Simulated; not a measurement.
# Charge state +1 of Si_N in AlN (P6_3mc), part 2 of 2

Wanted: the geometry of Si_N at charge +1 in AlN (P6_3mc), and the states that it brings. We take a cell of 72 host atoms with 1 N taken out and 1 Si put in.

Plane-wave PAW DFT, r2SCAN; relaxation and single points of a defect supercell at fixed charge in a uniform background.

So far: The starting structure; Relaxing the atoms, r2SCAN.

## Step 2: Relaxing the atoms, r2SCAN (continued)

Level of this step: plane-wave PAW DFT, r2SCAN; relaxation of all atoms of a defect supercell at fixed charge in a uniform background; PAW set soft_1.

Relaxation path:

```
step  energy less that of the first step (eV)  largest force component (eV/Å)
   1                                   0.0000                         12.1638
   2                                  -6.8791                          4.6910
   3                                  -9.1424                          1.0913
   4                                  -9.2693                          0.7646
   5                                  -9.3224                          0.2929
   6                                  -9.3328                          0.1758
   7                                  -9.3432                          0.1375
   8                                  -9.3376                          0.2051
   9                                  -9.3462                          0.0472
  10                                  -9.3476                          0.0466
  11                                  -9.3482                          0.0320
  12                                  -9.3486                          0.0185
  13                                  -9.3486                          0.0185
```

Relaxation step 8 was tried and not accepted.

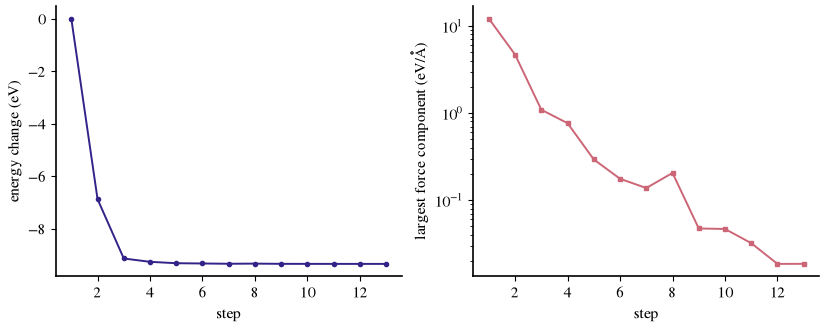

Energy and largest force along the relaxation.

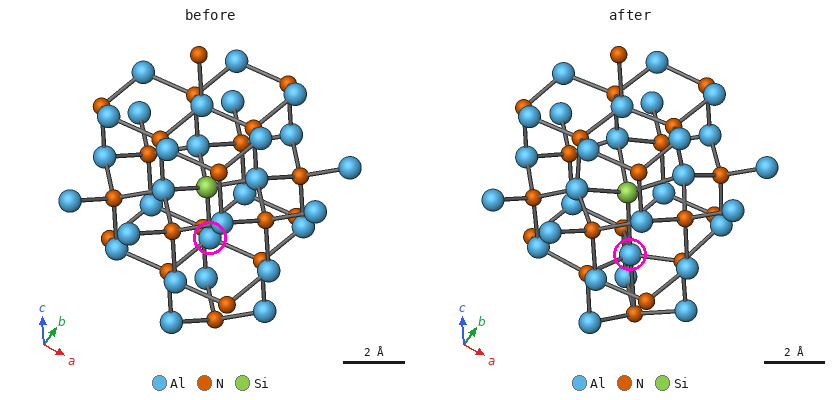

Before and after: the atoms that start within 5 Å of the centre. Al33, which moves most, is ringed if it is among them.

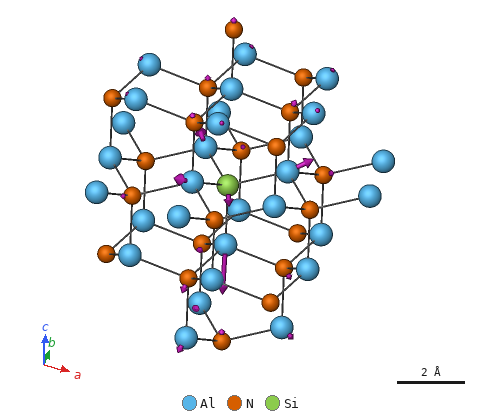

Displacements in the relaxation from the typed sites near the centre, exaggerated, the mean shift taken out; the longest in the cell stands for 0.69 Å.

The atoms that moved most (Å, from the sites as typed, ahead of the random displacement, the mean shift of all atoms taken out):

```
atom      dx      dy      dz  length
Al33   0.002  -0.029  -0.689   0.690
Al58   0.204   0.193   0.145   0.316
Al34  -0.225   0.156   0.153   0.314
Al26  -0.041  -0.276   0.109   0.300
Si35   0.033  -0.012  -0.205   0.208
 N28   0.002  -0.091  -0.118   0.149
Al30   0.000  -0.102  -0.097   0.141
Al62   0.076   0.043  -0.083   0.120
```

The largest force component ends at 0.0185 eV/Å, within the tolerance of 0.02 eV/Å. The energy fell by 9.35 eV, counted from the randomly displaced start.

Neighbours of Si35 at the end:

```csv
atom,distance (Å)
Al26,2.248
Al58,2.251
Al34,2.305
Al33,2.385
N60,2.996
N36,3.021
N28,3.046
N59,3.098
N27,3.122
```

## Step 3: Single point

Defect states can disperse in a cell of this size, so the energy is taken again at a 2×2×2 shifted mesh, on the relaxed structure. This run also reports how far each state near the gap is spread, and the spin density at the nuclei.

The sampling is now a 2×2×2 shifted mesh.

File qp1_M2.point/input.yaml:

```yaml
crystal:
  checkpoint: "../qp1_M2.relax.run"
  host: checkpoint
total_charge: 1
basis:
  ecutwfc: 500
  xc_grid: 2
hamiltonian:
  xc: r2scan
  pseudopotentials: { kind: paw, paw: { folder: soft_1 } }
kpoints:
  mp_grid: { grid: [2, 2, 2], shift: [0.5, 0.5, 0.5] }
magnetization:
  spin_polarized: true
  initial_magnetization: 2
  spin_locking: { lock_magnetization: hard }
scf:
  occupations: { method: fermi_dirac, width: 0.01 }
  max_iter: 60
output:
  forces: true
  eigenvalues: true
  charged_corrections:
    epsilon: [4.49, 4.49, 4.72]
    static_epsilon: [8.15, 8.15, 9.65]
    defect_position: [0.555556, 0.444444, 0.440398]
  eigenstates: { localisation: true }
  populations: true
  efg: {}
checkpoint:
  read: "../qp1_M2.relax.run"
  write: "../qp1_M2.point.run"
  compress: false
  write_wavefunctions: false
  write_every: 100000
```

On the command line:

```sh
dft run input.yaml --threads 4 --pin off --max-ram 7536MiB --backend cpu --events-out ev --progress --plain --runs-dir out
```

Numbers of over 12 decimals in the logs are rounded to 6 here.

What it wrote:

```text
[...]
crystal.checkpoint: the structure is that of <dir>, a `relax` run, at its step 13: its result, under r2scan at a charge of 1 e; 72 atoms read, 0 with a starting moment; crystal.structure_sha256 for this input is
[...]
Crystal: 72 atoms, lattice volume = 748.907 Å³
Basis set: ecut = 500 eV, 18913 PW (Γ), exchange–correlation on 144×144×150 points (8 copies of the dense FFT grid, shifted against one another)
Bands: 216, of which v1, the nominal top of the filled ones, is band 143 counted from 1 (142 counted from 0)
Symmetry: 1 space group operations
[...]
k-points: 4 of 8 (time reversal used)
[...]
Stability of the state it starts from, as read at its close in the collinear treatment: not read, because the mixer in use, unlike msr1, does not test its closes by its own steps (another_mixer); its run was given moments
Starting moments: Σ|m| = 2 μB on 72 of 72 sites; this step starts from the density that it was given
[...]
SCF iter  12: F=-33679.183991 eV  HF=-33679.183991 eV  |F-HF|=6.20e-9  |Δ(HF+E_count)|=   1.81e-8  Δρ=1.12e-6 (↑9.24e-7 ↓1.12e-6)  dr2=3.08e-8  dr2_τ=8.27e-11  dr2_m=5.15e-10  M=2.000 μB ∫|m|=2.198 μB  ethr=2.30e-11  ⟨swp⟩=4.0  Hψ=4482  notcnv=0
SCF 1 converged in 12 iterations: F = -33679.183991 eV  dr2 = 3.08e-8
[...]
this state was not tested for a lower state beside it, because the mixer in use, unlike msr1, does not test its closes by its own steps (another_mixer; see scf.mixing.algorithm and scf.lower_state_search)
SCF converged after 12 iterations
Magnetization: 2.0000 μB (144.0000 up, 142.0000 down)
Absolute magnetization: 2.2042 μB (∫|ρ↑−ρ↓|, with the PAW one-centre terms)
[...]
Per-site moments (μB) at R_I (Å): [(-0.000117131, 0.777382), (-0.000189683, 0.775804), (0.00480787, 0.756909), [... 69 left out ...]
Free energy (F): -33679.183991 eV
[...]
Internal energy: -33679.183991 eV  (E = F + TS)
E sigma→0 (E₀):  -33679.183991 eV
Fermi energy:    9.153156 (↑ 10.515357, ↓ 9.153156) eV
[...]
--- Forces (eV/Å), atoms counted from 1 ---
  atom   1  Al     0.06012151    -0.00058093    -0.09334948
  atom   2  Al    -0.07586674     0.02122209    -0.00869427
  [... 8 atoms left out ...]
  atom  11  N      0.07875160    -0.03616620     0.01889461
  [... 14 atoms left out ...]
  atom  26  Al     0.10565884    -0.06332526    -0.09791524
  atom  27  N      0.05385288    -0.06048355     0.05031448
  [... 5 atoms left out ...]
  atom  33  Al     0.00020474    -0.13698618     0.08132323
  atom  34  Al     0.09595791     0.11379851    -0.01372193
  atom  35  Si    -0.06043942     0.03440014    -0.07436686
  [... 1 atom left out ...]
  atom  37  Al     0.02317593     0.02233854    -0.02857658
  [... 2 atoms left out ...]
  atom  40  N     -0.08649425     0.01557256     0.07876151
  [... 17 atoms left out ...]
  atom  58  Al    -0.04451093     0.04288193     0.13837504
  atom  59  N     -0.02586169    -0.01018111     0.01352810
  [... 13 atoms left out ...]
  max |Σ_I F_I| component: 3.12e-2 eV/Å
--- PAW observables at the nuclei: V_zz in 10²¹ V/m², potentials from the cell's mean, atoms counted from 1 ---
  [... 20 lines on atoms farther from the defect left out ...]
  atom  11  N  V_zz =    +0.644523   η = 0.2237   by run symmetry: allowed
            electrostatic potential = -516.646346 V   contact ρ = 1411.207193 e/Å³   contact ρ_s (e/Å³): all electrons +0.286956, valence +0.354911
  [... 28 lines on atoms farther from the defect left out ...]
  atom  26  Al V_zz =    -1.388415   η = 0.7670   by run symmetry: allowed
[...]
atom  27  N  V_zz =    -1.026912   η = 0.7575   by run symmetry: allowed
[...]
atom  33  Al V_zz =    +4.660103   η = 0.1122   by run symmetry: allowed
[...]
atom  34  Al V_zz =    +3.526939   η = 0.1731   by run symmetry: allowed
[...]
atom  35  Si V_zz =   -12.328723   η = 0.0740   by run symmetry: allowed
[...]
atom  37  Al V_zz =    +2.198402   η = 0.0887   by run symmetry: allowed
[...]
atom  40  N  V_zz =    +0.632635   η = 0.1728   by run symmetry: allowed
[...]
atom  58  Al V_zz =    -1.313334   η = 0.9600   by run symmetry: allowed
[...]
atom  59  N  V_zz =    +0.677365   η = 0.2409   by run symmetry: allowed
[...]
F Makov-Payne    = n/a  (the rows are of the electrons' constant alone; dft place-levels tells what screens the charge)
[...]
--- Band table (eV; the first three rows and the last of 8) ---
[...]
[... further k-points left out ...]
--- Löwdin populations: 72 sites ---
  site symbol       q [e]    m [muB]
     0     Al      1.8365    -0.0012
     1     Al      1.8362    -0.0023
  [... 8 atoms left out ...]
    10      N      6.0470     0.0652
  [... 14 atoms left out ...]
    25     Al      2.0268     0.0292
    26      N      6.0521     0.0410
  [... 5 atoms left out ...]
    32     Al      1.9669     0.0470
    33     Al      1.9823     0.1115
    34     Si      4.2519     1.1170
  [... 1 atom left out ...]
    36     Al      1.8430    -0.0046
  [... 2 atoms left out ...]
    39      N      6.0489     0.0421
  [... 17 atoms left out ...]
    57     Al      2.0244     0.0314
    58      N      6.0430     0.0686
  [... 13 atoms left out ...]
  spilling = 0.008521 (of n_electrons = 286.000000)
```

The job ended after 4 min (4 threads of Arm Neoverse V1, shared host; peak memory 4.6 GiB; 16 min of CPU time).

In the SCF lines HF is the Harris–Foulkes energy and dr2 the Hartree energy of the density residual, in eV; the loop may stop once dr2 is under the threshold and the program's other checks hold. Hψ counts applications of the Hamiltonian.

Under r2SCAN at a 2×2×2 shifted mesh the largest force component on this structure is 0.15 eV/Å, so it isn't at rest in these settings.

From eigenstates.tsv, first k-point; energies on the run's zero. The participation number counts the atoms that a state is spread over, of 72; bands count from 0.

```
spin  band  energy (eV)  occupation  participation  largest share on  share
down   136        6.423        1.00           37.9               N44   0.05
down   137        6.525        1.00           43.0               N39   0.04
down   138        6.589        1.00           37.1               N44   0.06
down   139        6.668        1.00           36.9               N12   0.05
down   140        6.757        1.00           38.5               N51   0.05
down   141        8.537        1.00            5.4              Si35   0.39
down   142        9.441        0.00            5.5              Si35   0.39
down   143        9.534        0.00            5.3              Si35   0.40
down   144       12.662        0.00           39.7              Al58   0.05
down   145       12.887        0.00           56.1              Al34   0.05
down   146       13.044        0.00           46.9              Al26   0.07
  up   138        6.564        1.00           36.1               N44   0.05
  up   139        6.645        1.00           36.6               N12   0.05
  up   140        6.738        1.00           37.1               N51   0.06
  up   141        7.981        1.00            6.1              Si35   0.36
  up   142        8.101        1.00            6.3              Si35   0.36
  up   143        8.281        1.00            5.8              Si35   0.38
  up   144       12.633        0.00           40.3              Al26   0.05
  up   145       12.812        0.00           50.4              Al34   0.06
  up   146       12.973        0.00           51.0              Al58   0.06
  up   147       13.054        0.00           59.5              Al34   0.04
  up   148       13.134        0.00           57.2              Al26   0.05
```

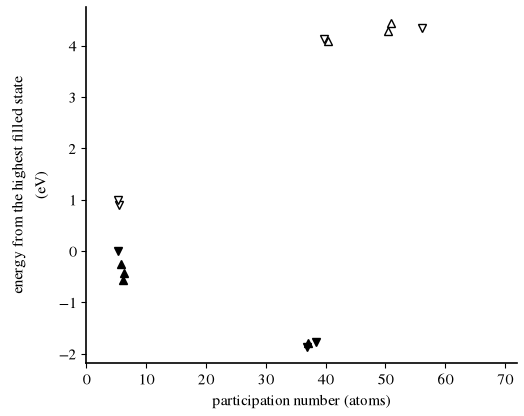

States next to the filling edge at the first k-point: energy against spread. Filled marks are occupied, open marks empty; triangles up and down are the spins.

Under r2SCAN at the first k-point of a 2×2×2 shifted mesh, the highest filled state is spin down, spread over 5 of 72 atoms, and the lowest empty one, 0.90 eV above it, is spin down, spread over 5 of 72 atoms.

Valence electrons by atom (Löwdin), nearest atoms first, with the excess over far atoms of the same element, which can also hold differences between inequivalent host sites (the log counts sites from 0):

```csv
atom,distance from the centre (Å),electrons,excess
Si35,0.21,4.252,-
Al26,2.19,2.027,0.171
Al34,2.19,1.982,0.127
Al58,2.20,2.024,0.169
Al33,2.59,1.967,0.112
Al37,3.08,1.843,-0.012
N11,3.13,6.047,-0.017
N59,3.13,6.043,-0.021
```

The largest moments in the atoms' spheres: Si35 0.41, N60 0.08, N36 0.07, N59 0.06, N11 0.05, N28 0.04 μB.

Isotropic hyperfine couplings from the contact spin densities (Fermi contact term with core polarisation, no dipolar part), the largest:

```
atom  isotope  distance from the centre (Å)  contact spin density (e/Å³)  A (MHz)
Si35     29Si                          0.21                         1.08    -71.3
Al34     27Al                          2.19                        0.744     64.2
Al58     27Al                          2.20                        0.201     17.3
Al10     27Al                          4.78                        0.182     15.7
Al26     27Al                          2.19                        0.174     15.0
 N60      14N                          3.18                        0.383      9.2
 N36      14N                          3.16                        0.366      8.8
Al42     27Al                          4.78                       0.0956      8.3
 N59      14N                          3.13                        0.312      7.5
Al62     27Al                          4.86                       0.0833      7.2
```

From the caveats of place-levels on the r2SCAN run of this state at a 2×2×2 shifted mesh, each cut to its opening words:

- charge +1 (2 μB): its displacements don't fall off away from the defect: farther atoms stand 0.029 Å off the host's places
- charge +1 (2 μB): flagged: stability check not made

## Step 4: Summary of results

* charge: +1
* total moment: 2.00 μB, locked in the input
* energy gained in the first finished relaxation of this state as set up: 9.35 eV, from the randomly displaced start
* largest displacement from the ideal sites: 0.69 Å
* neighbours of Si35: Al 2.25, Al 2.25, Al 2.30, Al 2.38, N 3.00, N 3.02, N 3.05 Å
* correction by place-levels, image charge and alignment (r2SCAN): 0.36 eV
* move of Si35 off its site: 0.21 Å
* highest filled state at the first k-point: spin down, spread over 5 of 72 atoms
* lowest empty state at the first k-point: 0.90 eV above it, spin down, spread over 5 of 72 atoms
* largest contact hyperfine coupling: -71 MHz (29Si, Si35)

In words: At charge +1 the cell relaxes by 9.35 eV from its start (a figure that depends in part on that start) in its first finished relaxation; after the last one (r2SCAN) atoms stand up to 0.69 Å from the ideal sites; at the first k-point the highest filled state is spread over 5 of 72 atoms and the lowest empty one lies 0.90 eV above it. place-levels (r2SCAN) holds charge +1 at 2 μB (lowest) and 0 μB (0.38 eV over the lowest), and puts (+1/0) at 1.70 eV above the valence top, with a gap of 4.88 eV. The energy fell by 9.349 eV from the randomly displaced start; against the sites as typed, Al33 ends farthest off, by 0.69 Å, once the mean shift is taken out. Against a neutral run at the same places, place-levels reads the difference in charge as narrow (1.52 Å where it is widest against the cell, wide from 1.72 Å); the carrier so read can be that of either run. Keep in mind: r2SCAN makes the gap too small and tends to spread out bound carriers; force components of up to 0.15 eV/Å remain in a run at the final settings.

[Logs are printed without paths, hosts, clocks, repeated set-up lines and the standing remarks that a program may print on its own settings, such as how far it seeks lower states.]

[Hosts, paths, dates, database ids (printed as entryN), source tags and the programs' standing remarks are cut or masked in the printed files.]

[A defect's name tells the site on which it was built; relaxed atoms can leave that site.]

[For some hosts the program warned that the k-mesh of the response run may be too coarse for force constants and the static dielectric constant; such warnings are not shown here.]
